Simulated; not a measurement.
## SrPb2N2: what the settings do to the optical spectrum

How far do the settings move the optical read-outs of SrPb2N2?

Method: DFT, PBE, plane-wave PAW, default files, scalar-relativistic, independent-particle optical response without local fields.

## (1) The starting structure

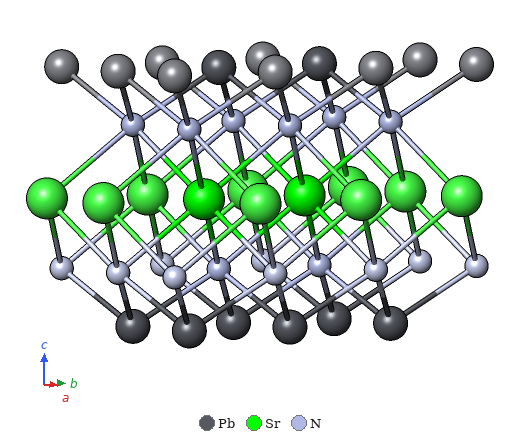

The starting structure, seen from the side, with the c axis up (lead dark grey, strontium green, nitrogen light blue). 1×2×1 cells are drawn. Some periodic images of atoms are drawn too.

The cell holds 5 atoms: 2 Pb, 1 Sr and 2 N. Cell: a = 3.582 Å, b = 3.582 Å, c = 35.415 Å, α = 90.0°, β = 90.0°, γ = 120.0°. It derives from SrPb2N2. One layer cut from layered SrPb2N2. Vacuum lies along c. The height across the vacuum is the one that the program set for its solve, not the one typed.

## (2) Relaxation

Spectra hang on bond lengths, so the cell is first brought to its minimum.

This step: DFT, PBE, plane-wave PAW, default files, scalar-relativistic, relaxation.

The input, input.yaml:

```yaml
crystal:
  lattice:
    - [3.58242795, 0.0, 0.0]
    - [-1.79121398, 3.10247361, 0.0]
    - [0.0, 0.0, 21.80736046]
  atoms:
    - { symbol: Pb, position: [0.0, 0.0, 0.36684862] }
    - { symbol: Pb, position: [0.33333333, 0.66666667, 0.63315138] }
    - { symbol: Sr, position: [0.66666667, 0.33333333, 0.5] }
    - { symbol: "N", position: [0.0, 0.0, 0.5749532] }
    - { symbol: "N", position: [0.33333333, 0.66666667, 0.4250468] }
  periodic: [true, true, false]
kpoints:
  mp_grid: { grid: [9, 9, 1] }
scf:
  occupations: { method: fermi_dirac, width: 0.05 }
hamiltonian:
  xc: pbe
  pseudopotentials: { kind: paw }
output:
  forces: true
  stress: true
relax:
  f_tol: 0.02
  max_steps: 50
  cell: {}
```

The run is started by

```console
$ dft run input.yaml --threads 4 --pin off --max-ram 8192MiB --backend cpu --events-out ev --progress --plain --runs-dir out
```

Numbers of over 12 decimals in the logs are rounded to 6 here.

The log of the run:

```text
[...]
cell:  # Å, volume = 397.8908 Å³
    - [3.601842, 2.902395568903175e-9, 0]
    - [-1.800921, 3.119287, 0]
    - [0, 0, 35.414721]
  atoms:
    - { symbol: Pb, position: [6.661338153954794e-17, 1.702341981293801e-17, 0.225579] }
    - { symbol: Pb, position: [0.333333, 0.666667, 0.390193] }
    - { symbol: Sr, position: [0.666667, 0.333333, 0.307886] }
    - { symbol: N, position: [6.661338153954794e-17, 1.702341981293801e-17, 0.353842] }
    - { symbol: N, position: [0.333333, 0.666667, 0.261929] }
[key lines of the parts left out:]
SCF converged after 10 iterations
Free energy (F): -28125.500867 eV
Fermi energy:    -3.763270 eV
P = ½ c Tr σ = 0.0145 N/m
```

Run time: 17 s. Hardware: 4 threads of Arm Neoverse V2, shared host; peak memory 0.76 GiB.

With the open boundary the program solves in a cell lengthened to 35.4 Å along the normal; volumes below are of that cell.

Step by step:

```csv
step,energy less that of the first step (eV),largest force component (eV/Å),volume (Å³)
1,0.0000,0.2241,393.61
2,0.0182,0.4582,395.96
3,-0.0067,0.0123,397.59
4*,-0.0079,0.0122,397.59
5,-0.0079,0.0049,397.89
6*,-0.0080,0.0048,397.89
```

Relaxation steps marked * repeat the geometry before them on a plane-wave basis chosen anew for their cell, so energy and pressure can jump there. Relaxation step 2 was tried and not accepted.

Forces are held to the 12 operations that the run works with; a distortion that breaks them can't arise in this run.

```csv
cell as run,before,after,change
a (Å),3.582,3.602,+0.5 %
b (Å),3.582,3.602,+0.5 %
```

The atoms that moved most (Å, along periodic axes as changes of fractional coordinates times the final cell, across vacuum about the mean position):

```csv
atom,dx,dy,dz,length
Pb2,0.000,0.000,0.011,0.011
Pb1,0.000,0.000,-0.011,0.011
N4,0.000,0.000,-0.007,0.007
N5,0.000,0.000,0.007,0.007
```

The relaxed structure:

```
Pb Sr N
1.0
     3.60184    0.00000    0.00000
    -1.80092    3.11929    0.00000
     0.00000    0.00000   35.41472
Pb Sr N
2 1 2
Direct
  0.00000 0.00000 0.22558
  0.33333 0.66667 0.39019
  0.66667 0.33333 0.30789
  0.00000 0.00000 0.35384
  0.33333 0.66667 0.26193
```

The relaxation ends with a largest force component of 0.0048 eV/Å.

## (3) Spectrum

The spectrum is a sum over vertical transitions between filled and empty bands at the fixed density, so many empty bands are needed.

This step: DFT, PBE, plane-wave PAW, default files, scalar-relativistic, independent-particle optical response without local fields.

The input, input.yaml:

```yaml
crystal:
  lattice:
    - [3.6018423509, 2.9e-09, 0.0]
    - [-1.800921178, 3.1192869749, 0.0]
    - [0.0, 0.0, 20.83]
  atoms:
    - { symbol: Pb, position: [0.0, 0.0, 0.3600634226] }
    - { symbol: Pb, position: [0.3333333333, 0.6666666667, 0.6399365774] }
    - { symbol: Sr, position: [0.6666666667, 0.3333333333, 0.5] }
    - { symbol: "N", position: [0.0, 0.0, 0.5781350055] }
    - { symbol: "N", position: [0.3333333333, 0.6666666667, 0.4218649945] }
kpoints:
  mp_grid: { grid: [9, 9, 1] }
scf:
  occupations: { method: fixed }
hamiltonian:
  xc: pbe
  pseudopotentials: { kind: paw }
output:
  optics:
    e_range: [0, 15]
    de: 0.05
    sigma: 0.15
    nscf_kmesh: { grid: [12, 12, 1] }
    bands: { spectra_wanted_up_to: 15 }
```

The log of the run:

```text
[...]
Crystal: 5 atoms, lattice volume = 234.029 Å³
Basis set: ecut = 420 eV, 4521 PW (Γ)
Bands: 29, of which v1, the nominal top of the filled ones, is band 24 counted from 1 (23 counted from 0)
[...]
k-points: 12 of 81
[...]
SCF 1 converged in 10 iterations: F = -28125.500961 eV  dr2 = 3.08e-12
[...]
SCF converged after 10 iterations
Free energy (F): -28125.500961 eV
[...]
Fermi energy:    1.624961 eV
[...]
(head of the table of spectra)
# eps_inf(xx yy zz) = 5.448167 5.448167 3.846517
# eps_inf_bands = all
# eps_inf_summed_bands(xx yy zz) = 5.385670 5.385670 3.783410
# eps_inf_completed(xx yy zz) = 5.448167 5.448167 3.846517
# k_sum = mesh_cells
# eps2_relative_error = 0.0012
# eps_inf_relative_error = 0.0038
# f_sum_n_eff(xx yy zz) = 32.512476 32.512476 32.449848 of n_electrons = 48.000000
# f_sum_n_eff_momentum_only(xx yy zz) = 27.218798 27.218798 27.202916
# n_bands = 85
# n_bands_set_by = photon_energy
# valid_up_to_ev = 21.311299
# evaluated_top_ev = 58.150000
# all_electron_strengths = true
# band_completion = completed
# lanczos_steps = 8
# wanted_up_to_ev = 15.000000
# change_inside_cells = 0.0009 (estimated)
```

Wall time 32 s (4 threads); peak memory 1.1 GiB.

This step gave:

| Quantity | Value |
| --- | --- |
| static polarisability along x | 7.373 Å |
| onset (0.5 % absorbance, or the direct gap if higher) | 1.618 eV |
| strongest absorbance peak | 3.313 eV |
| peak absorbance | 25.68 % |
| least direct gap on the mesh | 1.371 eV |
| bands summed | 85 |
| spectra valid up to | 21.31 eV |
| program's estimate of the k-sum error in Im epsilon | 0.12 % |
| electrons in the f-sum | 32.51 |

The absorbance of the free sheet, E ∥ x or y has structure finer than the step of the table below, so its rows give means over 1 eV, whole bins alone (the curve runs from 0 to 15 eV). Peaks (eV: height): 3.3: 25.7, 4.6: 23.1, 6.3: 19.0, 9.5: 11.2.

Absorbance of the free sheet, E ∥ x or y against photon energy; means over each step:

```csv
photon energy (eV),"absorbance of the free sheet, E ∥ x or y (%)"
1,0.00265
2,3.32
3,17.6
4,20.3
5,18.1
6,15.7
7,11.6
8,6.64
9,7.74
10,7.05
11,6.38
12,5.23
13,5.81
14,4.45
```

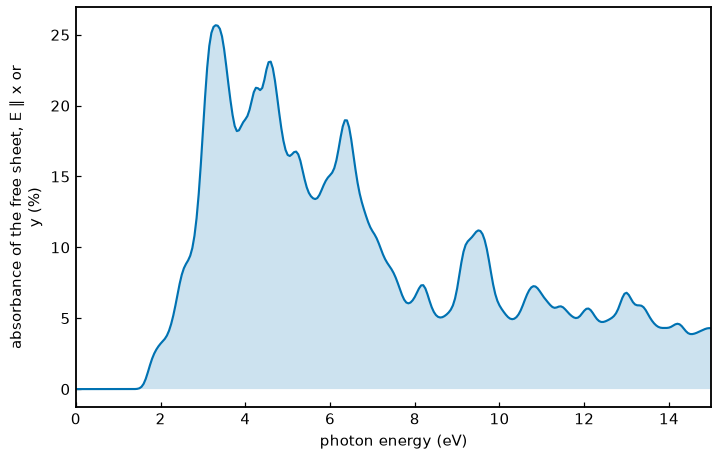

Absorbance of the free sheet, E ∥ x or y against photon energy.

## (4) Coarser mesh, 6×6×1

A change of the response mesh tests the sum over the zone.

Edit input.yaml of step 3 so:

```diff
@@ -23,3 +23,3 @@
     sigma: 0.15
-    nscf_kmesh: { grid: [12, 12, 1] }
+    nscf_kmesh: { grid: [6, 6, 1] }
     bands: { spectra_wanted_up_to: 15 }
```

The log of the run:

```text
[...]
Crystal: 5 atoms, lattice volume = 234.029 Å³
Basis set: ecut = 420 eV, 4521 PW (Γ)
Bands: 29, of which v1, the nominal top of the filled ones, is band 24 counted from 1 (23 counted from 0)
[...]
k-points: 12 of 81
[...]
SCF 1 converged in 10 iterations: F = -28125.500961 eV  dr2 = 3.08e-12
[...]
SCF converged after 10 iterations
Free energy (F): -28125.500961 eV
[...]
Fermi energy:    1.624961 eV
[...]
(head of the table of spectra)
# eps_inf(xx yy zz) = 5.448403 5.448403 3.846950
# eps_inf_bands = all
# eps_inf_summed_bands(xx yy zz) = 5.386272 5.386272 3.783984
# eps_inf_completed(xx yy zz) = 5.448403 5.448403 3.846950
# k_sum = mesh_cells
# eps2_relative_error = 0.0013
# eps_inf_relative_error = 0.0040
# f_sum_n_eff(xx yy zz) = 32.556266 32.556266 32.491702 of n_electrons = 48.000000
# f_sum_n_eff_momentum_only(xx yy zz) = 27.227068 27.227068 27.217645
# n_bands = 85
# n_bands_set_by = photon_energy
# valid_up_to_ev = 21.329763
# evaluated_top_ev = 58.250000
# all_electron_strengths = true
# band_completion = completed
# lanczos_steps = 8
# wanted_up_to_ev = 15.000000
# change_inside_cells = 0.0021 (estimated)
```

Elapsed: 16 s, on 4 threads; peak memory 0.92 GiB.

Read-outs, printed or worked out from the files:

- static polarisability along x: 7.374 Å
- strongest absorbance peak: 3.314 eV
- spectra valid up to: 21.33 eV
- program's estimate of the k-sum error in Im epsilon: 0.13 %
- electrons in the f-sum: 32.56

The absorbance of the free sheet has structure finer than the step of the table below, so its rows give means over 0.5 eV, whole bins alone (the curve runs from 0 to 15 eV). Peaks (eV: height): base run 3.30: 25.7, 4.60: 23.1, 6.35: 19.0, 9.50: 11.2; coarser mesh, 6×6×1 3.30: 25.7, 4.60: 23.1, 6.35: 19.0, 9.50: 11.2.

The runs together. Table of absorbance of the free sheet by photon energy; means over each step:

```csv
photon energy (eV),base run (%),"coarser mesh, 6×6×1 (%)"
1.0,0,0
1.5,0.337,0.337
2.0,3.16,3.16
2.5,7.64,7.63
3.0,18.1,18.1
3.5,23.2,23.2
4.0,19.3,19.3
4.5,21.9,21.9
5.0,17.4,17.4
5.5,14.4,14.4
6.0,15.3,15.3
6.5,16.8,16.9
7.0,11.2,11.2
7.5,8.03,8.04
8.0,6.63,6.63
8.5,5.59,5.59
9.0,7.50,7.50
9.5,10.7,10.7
10.0,6.29,6.29
10.5,5.77,5.77
11.0,6.64,6.65
11.5,5.59,5.59
12.0,5.35,5.35
12.5,4.92,4.92
13.0,6.24,6.24
13.5,5.26,5.26
14.0,4.41,4.42
14.5,4.08,4.08
```

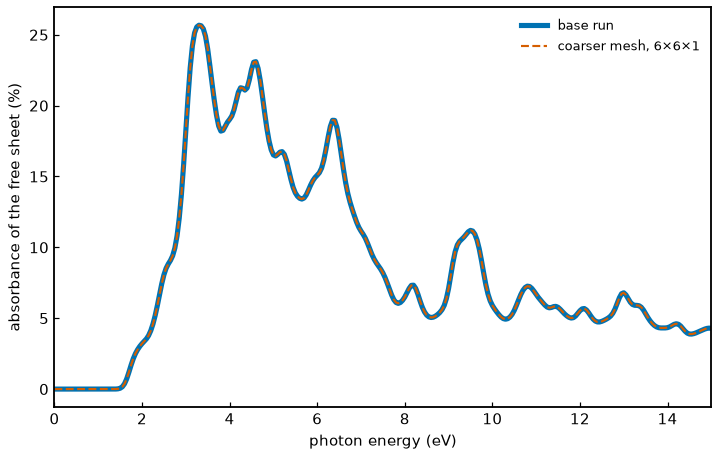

Absorbance of the free sheet against photon energy.

The static polarisability stays at 7.37 Å, the least direct gap stays at 1.37 eV, the onset stays at 1.62 eV and the strongest peak stays at 3.31 eV, in 50 % of the base run's time.

## (5) Functional LDA

The cell stays as it is, so only the potential changes with the functional.

This step: DFT, LDA, plane-wave PAW, default files, scalar-relativistic, independent-particle optical response without local fields.

Edit input.yaml of step 4 so:

```diff
@@ -16,3 +16,3 @@
 hamiltonian:
-  xc: pbe
+  xc: lda
   pseudopotentials: { kind: paw }
@@ -23,3 +23,3 @@
     sigma: 0.15
-    nscf_kmesh: { grid: [6, 6, 1] }
+    nscf_kmesh: { grid: [12, 12, 1] }
     bands: { spectra_wanted_up_to: 15 }
```

The log of the run:

```text
[...]
Crystal: 5 atoms, lattice volume = 234.029 Å³
Basis set: ecut = 420 eV, 4521 PW (Γ)
Bands: 29, of which v1, the nominal top of the filled ones, is band 24 counted from 1 (23 counted from 0)
[...]
k-points: 12 of 81
[...]
SCF 1 converged in 11 iterations: F = -27397.517924 eV  dr2 = 4.98e-12
[...]
SCF converged after 11 iterations
Free energy (F): -27397.517924 eV
[...]
Fermi energy:    1.303659 eV
[...]
(head of the table of spectra)
# eps_inf(xx yy zz) = 5.583919 5.583919 3.886582
# eps_inf_bands = all
# eps_inf_summed_bands(xx yy zz) = 5.520631 5.520631 3.822705
# eps_inf_completed(xx yy zz) = 5.583919 5.583919 3.886582
# k_sum = mesh_cells
# eps2_relative_error = 0.0012
# eps_inf_relative_error = 0.0038
# f_sum_n_eff(xx yy zz) = 32.407353 32.407353 32.351282 of n_electrons = 48.000000
# f_sum_n_eff_momentum_only(xx yy zz) = 27.242036 27.242036 27.209030
# n_bands = 84
# n_bands_set_by = photon_energy
# valid_up_to_ev = 21.314857
# evaluated_top_ev = 57.900000
# all_electron_strengths = true
# band_completion = completed
# lanczos_steps = 8
# wanted_up_to_ev = 15.000000
# change_inside_cells = 0.0008 (estimated)
```

Run time: 32 s. Hardware: 4 threads; peak memory 1.1 GiB; 2 min of CPU time.

Read-outs, printed or worked out from the files:

| Property | Result |
| --- | --- |
| static polarisability along x | 7.598 Å |
| onset (0.5 % absorbance, or the direct gap if higher) | 1.593 eV |
| strongest absorbance peak | 3.267 eV |
| peak absorbance | 26.41 % |
| least direct gap on the mesh | 1.341 eV |
| bands summed | 84 |
| spectra valid up to | 21.31 eV |
| program's estimate of the k-sum error in Im epsilon | 0.12 % |
| electrons in the f-sum | 32.41 |

The absorbance of the free sheet has structure finer than the step of the table below, so its rows give means over 1 eV, whole bins alone (the curve runs from 0 to 15 eV). Peaks (eV: height): base run 3.3: 25.7, 4.6: 23.1, 6.3: 19.0, 9.5: 11.2; functional LDA 3.2: 26.4, 4.5: 23.3, 6.3: 19.8, 9.6: 11.5.

The runs together. The absorbance of the free sheet by photon energy; means over each step:

```csv
photon energy (eV),base run (%),functional LDA (%)
1,0.00265,0.00491
2,3.32,3.68
3,17.6,18.4
4,20.3,20.5
5,18.1,17.8
6,15.7,16.1
7,11.6,10.9
8,6.64,6.40
9,7.74,7.59
10,7.05,7.18
11,6.38,6.28
12,5.23,5.26
13,5.81,5.91
14,4.45,4.43
```

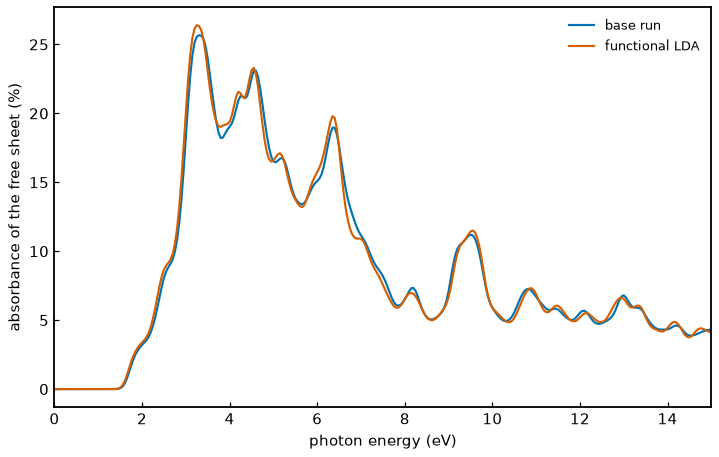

Absorbance of the free sheet, plotted against photon energy.

The static polarisability goes from 7.37 to 7.60 Å, the least direct gap goes from 1.37 to 1.34 eV, the onset goes from 1.62 to 1.59 eV and the strongest peak goes from 3.31 to 3.27 eV, at about the same cost.

## (6) Another setting tried

In this try the input is made faulty on purpose, to show what that does.

This step: DFT, PBE, plane-wave PAW, default files, scalar-relativistic, independent-particle optical response without local fields.

Edit input.yaml of step 5 so:

```diff
@@ -15,4 +15,6 @@
   occupations: { method: fixed }
+  n_extra_bands: 1
+  max_iter: 60
 hamiltonian:
-  xc: lda
+  xc: pbe
   pseudopotentials: { kind: paw }
@@ -24,2 +26,2 @@
     nscf_kmesh: { grid: [12, 12, 1] }
-    bands: { spectra_wanted_up_to: 15 }
+    bands: scf
```

The log of the run:

```text
[...]
Crystal: 5 atoms, lattice volume = 234.029 Å³
Basis set: ecut = 420 eV, 4521 PW (Γ)
Bands: 25, of which v1, the nominal top of the filled ones, is band 24 counted from 1 (23 counted from 0)
Symmetry: 12 space group operations
[...]
k-points: 12 of 81
[...]
SCF iter   1: F=—  HF=-28125.510287 eV  |F-HF|=—  |Δ(HF+E_count)|=         —  Δρ=2.36e-3  dr2=8.97e-2  ethr=1.77e-3  ⟨swp⟩=5.7  Hψ=1414  notcnv=0
[...]
SCF iter  10: F=-28125.500961 eV  HF=-28125.500961 eV  |F-HF|=2.55e-11  |Δ(HF+E_count)|=    0.00e0  Δρ=6.27e-8  dr2=9.46e-12  ethr=1.00e-12  ⟨swp⟩=4.8  Hψ=1226  notcnv=0
SCF 1 converged in 10 iterations: F = -28125.500961 eV  dr2 = 9.46e-12
[...]
NSCF: frozen V_eff on 19 k-points
[...]
SCF converged after 10 iterations
Free energy (F): -28125.500961 eV
[...]
Internal energy: -28125.500961 eV  (E = F + TS)
E sigma→0 (E₀):  -28125.500961 eV
Fermi energy:    1.624961 eV
[...]
--- Band table (eV; the first three rows and the last of 12) ---
  k-point 0: bands = [... 20 lower, 0.7526, 1.2760, 1.2760, 1.6158, 2.9865]
  k-point 1: bands = [... 20 lower, 0.6987, 0.9016, 1.1494, 1.6250, 3.5947]
  k-point 2: bands = [... 20 lower, 0.5173, 0.8849, 0.9583, 1.3815, 4.2161]
  k-point 11: bands = [... 20 lower, -0.1866, -0.1866, 0.7897, 0.7897, 4.2337]
```

It took 14 s on 4 threads; peak memory 0.8 GiB; 53 s of CPU time.

In the SCF lines HF is the Harris–Foulkes energy and dr2 the Hartree energy of the density residual, in eV; the loop may stop once dr2 is under the threshold and the program's other checks hold. Hψ counts applications of the Hamiltonian.

The run finished. A setting was moved off its sound value on purpose, so it serves as a test and not as the result.

The fault put into the input: too few empty bands for the window (output.optics.bands = "scf" and scf.n_extra_bands = 1).

The base run's input doesn't have this fault.

## (7) Open boundary along the normal

Images of the sheet along the normal can still act on each other, so their distance or their coupling is changed.

Edit input.yaml of step 6 so:

```diff
@@ -11,2 +11,3 @@
     - { symbol: "N", position: [0.3333333333, 0.6666666667, 0.4218649945] }
+  periodic: [true, true, false]
 kpoints:
@@ -15,4 +16,2 @@
   occupations: { method: fixed }
-  n_extra_bands: 1
-  max_iter: 60
 hamiltonian:
@@ -26,2 +25,2 @@
     nscf_kmesh: { grid: [12, 12, 1] }
-    bands: scf
+    bands: { spectra_wanted_up_to: 15 }
```

The log of the run:

```text
[...]
Crystal: 5 atoms, lattice volume = 398.394 Å³
Basis set: ecut = 420 eV, 7679 PW (Γ)
Bands: 29, of which v1, the nominal top of the filled ones, is band 24 counted from 1 (23 counted from 0)
[...]
k-points: 12 of 81
[...]
SCF 1 converged in 11 iterations: F = -28125.500908 eV  dr2 = 2.03e-12
[...]
SCF converged after 11 iterations
Free energy (F): -28125.500908 eV
[...]
Fermi energy:    -4.493491 eV
[...]
(head of the table of spectra)
# eps_inf(xx yy zz) = 3.612982 3.612982 2.672017
# eps_inf_bands = all
# eps_inf_summed_bands(xx yy zz) = 3.578758 3.578758 2.637554
# eps_inf_completed(xx yy zz) = 3.612982 3.612982 2.672017
# k_sum = mesh_cells
# eps2_relative_error = 0.0012
# eps_inf_relative_error = 0.0041
# f_sum_n_eff(xx yy zz) = 33.441148 33.441148 33.376457 of n_electrons = 48.000000
# f_sum_n_eff_momentum_only(xx yy zz) = 27.667131 27.667131 27.682573
# n_bands = 108
# n_bands_set_by = photon_energy
# valid_up_to_ev = 22.201623
# evaluated_top_ev = 58.850000
# all_electron_strengths = true
# band_completion = completed
# lanczos_steps = 6
# wanted_up_to_ev = 15.000000
# change_inside_cells = 0.0005 (estimated)
```

It took 69 s on 4 threads; peak memory 1.6 GiB.

Read-outs, printed or worked out from the files:

- static polarisability along x: 7.373 Å
- onset (0.5 % absorbance, or the direct gap if higher): 1.618 eV
- strongest absorbance peak: 3.313 eV
- peak absorbance: 25.68 %
- least direct gap on the mesh: 1.371 eV
- bands summed: 108
- spectra valid up to: 22.20 eV
- electrons in the f-sum: 33.44

The absorbance of the free sheet has structure finer than the step of the table below, so its rows give means over 1 eV, whole bins alone (the curve runs from 0 to 15 eV). Peaks (eV: height): base run 3.3: 25.7, 4.6: 23.1, 6.3: 19.0, 9.5: 11.2; open boundary along the normal 3.3: 25.7, 4.6: 23.0, 6.3: 18.4, 9.6: 11.4.

The runs together. Absorbance of the free sheet against photon energy; means over each step:

```csv
photon energy (eV),base run (%),open boundary along the normal (%)
1,0.00265,0.00264
2,3.32,3.32
3,17.6,17.6
4,20.3,20.3
5,18.1,18.1
6,15.7,15.5
7,11.6,11.8
8,6.64,6.61
9,7.74,7.63
10,7.05,7.32
11,6.38,6.20
12,5.23,5.26
13,5.81,5.85
14,4.45,4.42
```

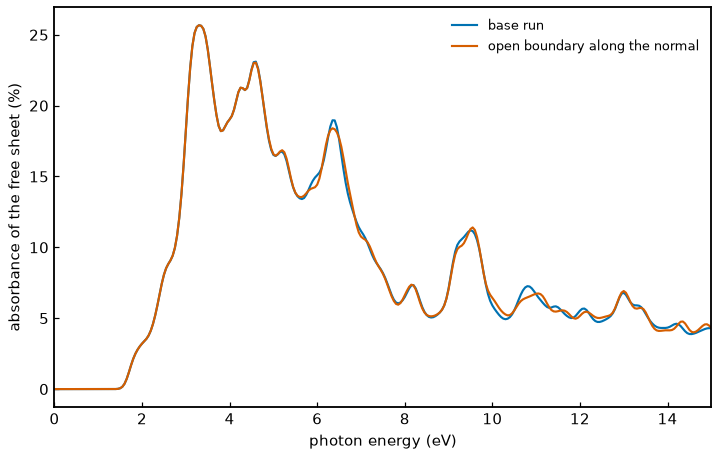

Absorbance of the free sheet against photon energy.

The static polarisability stays at 7.37 Å, the least direct gap stays at 1.37 eV, the onset stays at 1.62 eV and the strongest peak stays at 3.31 eV, at 2.2 times the base run's time.

(Part 1 of 2 ends here.)

[Logs are printed without paths, hosts, clocks, repeated set-up lines and the standing remarks that a program may print on its own settings, such as how far it seeks lower states.]

[Hosts, paths, dates, database ids (printed as entryN), source tags and the programs' standing remarks are cut or masked in the printed files.]
